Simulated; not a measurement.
# Structure of ZrB

ZrB in the cubic space group Fm3̄m, with a = 4.860 Å. Cell and atoms were relaxed with PBE with D3(BJ) dispersion.

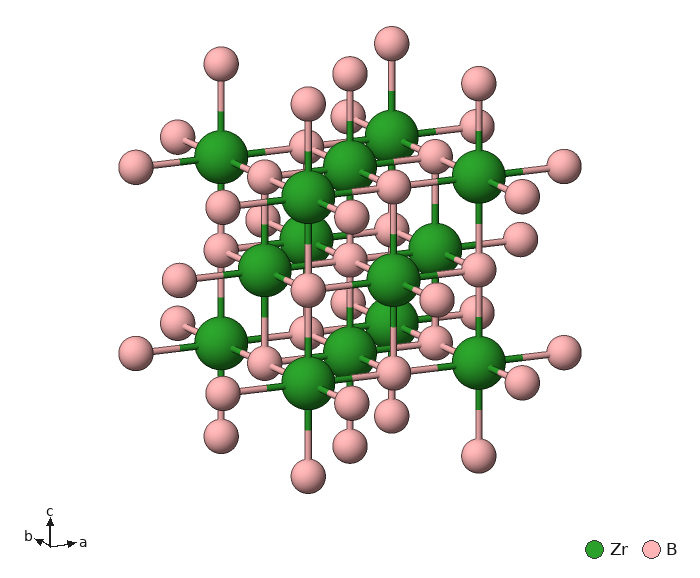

Atoms beyond the cell are drawn where they complete the neighbours of those inside.

Each Zr has six B neighbours, 2.43 Å away, at the corners of a regular octahedron. The ZrB₆ octahedra share edges and corners with one another. Each B is bound to six Zr. Taken together, the bonds run through the whole crystal in three dimensions.

The conventional cell holds 4 formula units in 114.8 Å³, which makes a density of 5.90 g/cm³.

Run time: 1.3 s on 4 threads of AMD EPYC 9R45 (Zen 5), shared host (cell relaxation, PBE+D3(BJ), ZrB, 2 atoms, k-mesh 16×16×16, cutoff 420 eV).
